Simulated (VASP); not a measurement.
# BaZnPF: formation energy of a vacancy on the Zn site, part 5 of 10

Aim: the formation energy and local structure of a vacancy on the Zn site in BaZnPF. The start is a cell from a database of measured crystal structures.

VASP 6.6.1, plane waves and PAW; the level of theory is named at each step.

So far. Step 2 (Relaxing the host crystal): The run ended after 5 ionic steps, 0.029 eV below its first step, once forces and stress met EDIFFG = -0.02. Step 4 (The supercell without the defect): The perfect cell has a gap of 0.41 eV on this mesh, with its valence-band top at 3.059 eV, and charged states follow.

## (5) Reference Zn

This step: PBE; plane waves and PAW (Zn) (VASP 6.6.1).

System of this step: Zn. Symmetry: P6_3/mmc, No. 194, hexagonal system. The conventional cell has a = 2.660 Å, b = 2.660 Å, c = 4.937 Å, α = 90.00°, β = 90.00°, γ = 120.00°. Nearest to Zn lie 12 Zn at 2.66 to 2.91 Å.

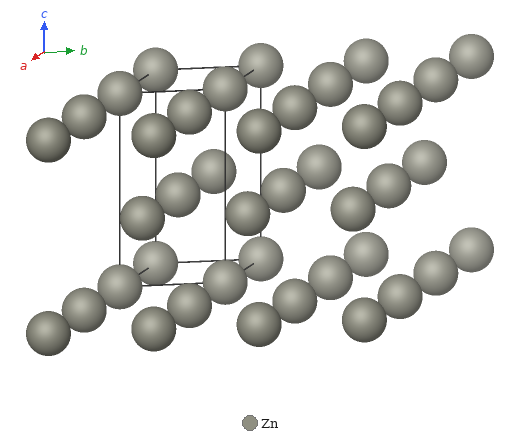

The cell of this step (zinc grey). 3×3×1 cells are drawn. Some periodic images of atoms are drawn too.

The reference for Zn is its crystal, relaxed at the cutoff of the large cell.

File INCAR:

```
SYSTEM = Zn
PREC = Normal
ENCUT = 400
EDIFF = 1E-05
NELM = 120
ISMEAR = 1
SIGMA = 0.1
LREAL = Auto
ALGO = Fast
GGA = PE
NBANDS = 18
LORBIT = 11
LWAVE = .FALSE.
LCHARG = .FALSE.
KPAR = 4
LASPH = .TRUE.
IBRION = 2
NSW = 25
ISIF = 3
EDIFFG = -0.02
POTIM = 0.4
```

File POSCAR:

```
Zn
1.0
    2.6600000000      0.0000000000      0.0000000000
   -1.3300000000      2.3036275741      0.0000000000
    0.0000000000      0.0000000000      4.9369600000
Zn
2
Direct
    0.0000000000      0.0000000000      0.0000000000
    0.3333333333      0.6666666667      0.5000000000
```

File KPOINTS:

```
Automatic mesh
0
Gamma
11 11 6
0 0 0
```

PAW data sets: Zn (PBE family, release 64).

Started as:

```
> mpirun -np 4 vasp_std
```

What it wrote:

```text
[banner, memory and clock lines left out]
running    4 mpi-ranks, on    1 nodes
 distrk:  each k-point on    1 cores,    4 groups
 distr:  one band on    1 cores,    1 groups

 POSCAR found type information on POSCAR Zn
 POSCAR found :  1 types and       2 ions
|                                                                             |
|               ----> ADVICE to this user running VASP <----                  |
|                                                                             |
|     You have a (more or less) 'small supercell' and for smaller cells       |
|     it is recommended to use the reciprocal-space projection scheme!        |
|     The real-space optimization is not efficient for small cells and it     |
|     is also less accurate ...                                               |
|     Therefore, set LREAL=.FALSE. in the INCAR file.                         |
|                                                                             |

 LDA part: xc-table for (Slater+PW92), standard interpolation
 POSCAR, INCAR and KPOINTS ok, starting setup
 FFT: planning ... GRIDC
 FFT: planning ... GRID_SOFT
 FFT: planning ... GRID
 WAVECAR not read
 entering main loop
       N       E                     dE             d eps       ncg     rms          rms(c)
DAV:   1     0.981309362778E+02    0.98131E+02   -0.10829E+04  2352   0.181E+03
DAV:   2     0.129046089992E+01   -0.96840E+02   -0.94686E+02  2316   0.271E+02
DAV:   3    -0.239191935693E+01   -0.36824E+01   -0.36720E+01  2656   0.622E+01
DAV:   4    -0.240969913740E+01   -0.17780E-01   -0.17776E-01  2544   0.451E+00
DAV:   5    -0.240972268764E+01   -0.23550E-04   -0.23550E-04  2500   0.142E-01    0.403E+00
RMM:   6    -0.221241943606E+01    0.19730E+00   -0.80494E-01  2304   0.112E+01    0.309E+00
RMM:   7    -0.220376006574E+01    0.86594E-02   -0.23329E-02  2304   0.227E+00    0.154E+00
RMM:   8    -0.219850047985E+01    0.52596E-02   -0.58880E-03  2304   0.686E-01    0.108E-01
RMM:   9    -0.219850814053E+01   -0.76607E-05   -0.16304E-03  2304   0.602E-01    0.973E-02
RMM:  10    -0.219846580854E+01    0.42332E-04   -0.24531E-04  2303   0.172E-01    0.513E-03
RMM:  11    -0.219846787496E+01   -0.20664E-05   -0.17550E-05  1428   0.476E-02
   1 F= -.21984679E+01 E0= -.21984911E+01  d E =-.219847E+01
 curvature:   0.00 expect dE= 0.000E+00 dE for cont linesearch  0.000E+00
 trial: gam= 0.00000 g(F)=  0.147E-44 g(S)=  0.187E-02 ort = 0.000E+00 (trialstep = 0.100E+01)
 search vector abs. value=  0.187E-02
 bond charge predicted
       N       E                     dE             d eps       ncg     rms          rms(c)
DAV:   1    -0.220893121890E+01   -0.10465E-01   -0.16780E-01  2662   0.422E+00    0.626E-01
RMM:   2    -0.220255512260E+01    0.63761E-02   -0.11268E-02  2304   0.127E+00    0.337E-01
RMM:   3    -0.220035157424E+01    0.22035E-02   -0.15255E-03  2304   0.427E-01    0.148E-01
RMM:   4    -0.219993323977E+01    0.41833E-03   -0.62377E-04  2304   0.228E-01    0.232E-02
RMM:   5    -0.219993871991E+01   -0.54801E-05   -0.84987E-05  2295   0.120E-01
   2 F= -.21999387E+01 E0= -.21997934E+01  d E =-.147084E-02
[... from here on, the cycles between the ionic steps are left out ...]
   3 F= -.22049605E+01 E0= -.22048909E+01  d E =-.649265E-02
   4 F= -.22049608E+01 E0= -.22049311E+01  d E =-.649297E-02
   5 F= -.22048135E+01 E0= -.22046895E+01  d E =-.634562E-02
   6 F= -.22049885E+01 E0= -.22047932E+01  d E =-.652066E-02
   7 F= -.22027050E+01 E0= -.22024701E+01  d E =-.423716E-02
   8 F= -.22050363E+01 E0= -.22048454E+01  d E =-.656846E-02
   9 F= -.22047475E+01 E0= -.22045760E+01  d E =0.288854E-03
 trial-energy change:    0.000289  1 .order    0.000065   -0.001029    0.001158
 step:   0.7040(harm=  0.9927)  dis= 0.00000  next Energy=    -2.205200 (dE=-0.163E-03)
 bond charge predicted
       N       E                     dE             d eps       ncg     rms          rms(c)
DAV:   1    -0.222227047113E+01   -0.17515E-01   -0.19092E-01  2498   0.748E+00    0.934E-01
RMM:   2    -0.220757429953E+01    0.14696E-01   -0.49627E-02  2304   0.281E+00    0.339E-01
RMM:   3    -0.220600695453E+01    0.15673E-02   -0.19756E-03  2304   0.554E-01    0.196E-01
RMM:   4    -0.220519453296E+01    0.81242E-03   -0.66035E-04  2304   0.221E-01    0.277E-02
RMM:   5    -0.220519016432E+01    0.43686E-05   -0.14996E-04  2295   0.168E-01    0.165E-02
RMM:   6    -0.220518757279E+01    0.25915E-05   -0.12615E-05  1381   0.354E-02
  10 F= -.22051876E+01 E0= -.22049918E+01  d E =-.151238E-03
 curvature:  -0.62 expect dE=-0.107E-04 dE for cont linesearch -0.572E-06
 trial: gam=-0.02542 g(F)=  0.122E-45 g(S)=  0.175E-04 ort =-0.245E-04 (trialstep = 0.183E+01)
 search vector abs. value=  0.191E-04
 reached required accuracy - stopping structural energy minimisation
```

Wall time 17 s (4 MPI ranks of Intel Xeon Platinum 8488C (Sapphire Rapids), shared host); peak memory 0.5 GiB; 62 s of CPU time.

Parts of OUTCAR (step 5):

```text
   k-points           NKPTS =     64   k-points in BZ     NKDIM =     64   number of bands    NBANDS=     18

   ENCUT  =  400.0 eV  29.40 Ry    5.42 a.u.   4.34  4.34  8.05*2*pi/ulx,y,z

   NELECT =      24.0000    total number of electrons

 E-fermi :   3.3243

 k-point     1 :       0.0000    0.0000    0.0000
  band No.  band energies     occupation
    ...
      9      -4.1350      2.00000
     10      -3.8633      2.00000
     11      -3.8633      2.00000
     12      -0.2366      2.00000
     13       0.8156      2.00000
     14      18.7815      0.00000
     15      19.8868      0.00000
     16      19.8868      0.00000
     17      21.5450      0.00000
     18      21.6553      0.00000

  Total       -0.0029325     -0.0029325      0.0297845     -0.0000000      0.0000000     -0.0000000
  in kB       -0.1573156     -0.1573156      1.5977981     -0.0000000      0.0000000     -0.0000000
  external PRESSURE =       0.4277223 kB  Pullay stress =       0.0000000 kB

 POSITION                                       TOTAL-FORCE (eV/Angst)
 -----------------------------------------------------------------------------------
     -0.00000      0.00000     -0.00000        -0.000000      0.000000      0.000000
     -0.00000      1.55467      2.37806         0.000000     -0.000000      0.000000
 -----------------------------------------------------------------------------------
    total drift:                               -0.000013      0.000008     -0.000000

  FREE ENERGIE OF THE ION-ELECTRON SYSTEM (eV)
  ---------------------------------------------------
  free  energy   TOTEN  =        -2.2051875728 eV

  energy  without entropy=       -2.2046003121  energy(sigma->0) =       -2.20499182

[... 1 part as in an earlier step ...]

[... 15 further parts left out ...]
```

The k-mesh is coarse for a metal. The run keeps the 24 symmetry operations of its start, so it cannot find a distortion of lower symmetry.

Step by step:

```tsv
step	energy less that of the first step (eV)	largest force (eV/Å)	pressure (GPa)	volume (Å³)
1	0.0000	0.0000	-0.21	30.25
2	-0.0015	0.0000	-1.35	30.18
3	-0.0065	0.0000	0.16	29.96
4	-0.0065	0.0000	-0.41	29.93
5	-0.0063	0.0000	-0.71	29.89
6	-0.0065	0.0000	0.19	29.80
7	-0.0042	0.0000	0.49	29.61
8	-0.0066	0.0000	0.50	29.77
9	-0.0063	0.0000	-0.24	30.06
10	-0.0067	0.0000	0.04	29.87
```

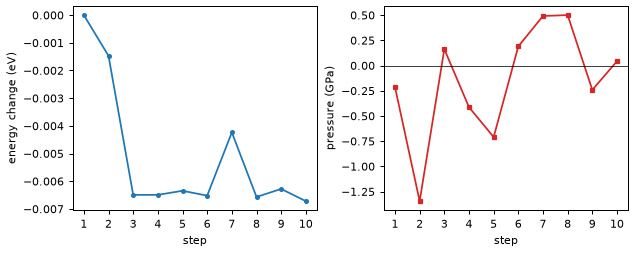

Energy and pressure along the relaxation.

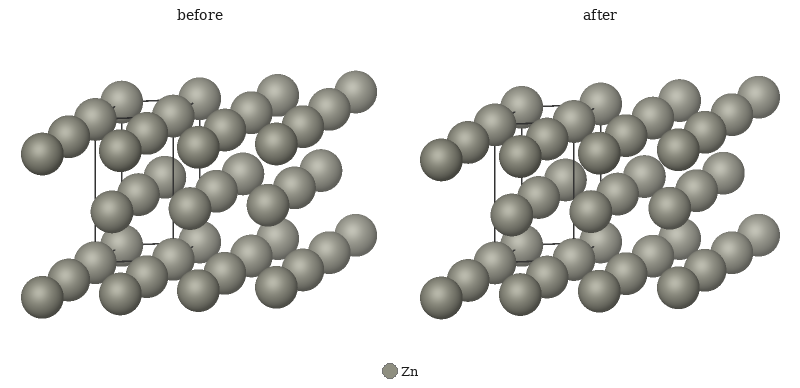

The structure before and after the relaxation, drawn at the same scale.

```tsv
conventional cell, symmetrised	before	after	change
a (Å)	2.660	2.693	+1.2 %
b (Å)	2.660	2.693	+1.2 %
c (Å)	4.937	4.756	-3.7 %
volume (Å³/atom)	15.13	14.93	-1.3 %
```

The relaxed structure:

```
Zn
1.0
     2.69276    0.00000    0.00000
    -1.34638    2.33200    0.00000
     0.00000    0.00000    4.75612
Zn
2
Direct
  0.00000 0.00000 0.00000
  0.33333 0.66667 0.50000
```

This step gave:

| Item | Value |
| --- | --- |
| electronic cycles | 65 |
| electrons | 24 |
| free energy (TOTEN) | -2.205 eV |
| energy at zero smearing | -2.205 eV |
| Fermi energy | 3.324 eV |
| metallic | yes |

The run ended after 10 ionic steps, 0.007 eV below its first step, once forces and stress met EDIFFG = -0.02.

Energy at zero smearing: -2.20499 eV.

[end of part 5 of 10]

[Lines on the potential files, build, host, timing and source positions are cut from VASP's logs without a mark.]

[Logs are printed without paths, hosts, clocks, repeated set-up lines and the standing remarks that a program may print on its own settings, such as how far it seeks lower states.]

[Hosts, paths, dates, database ids (printed as entryN), source tags and the programs' standing remarks are cut or masked in the printed files.]

[Runs that stopped without an error message from VASP are left out.]

[In band tables of VASP the shares of atoms and orbitals are scaled to a sum of 1 inside the atoms' spheres.]
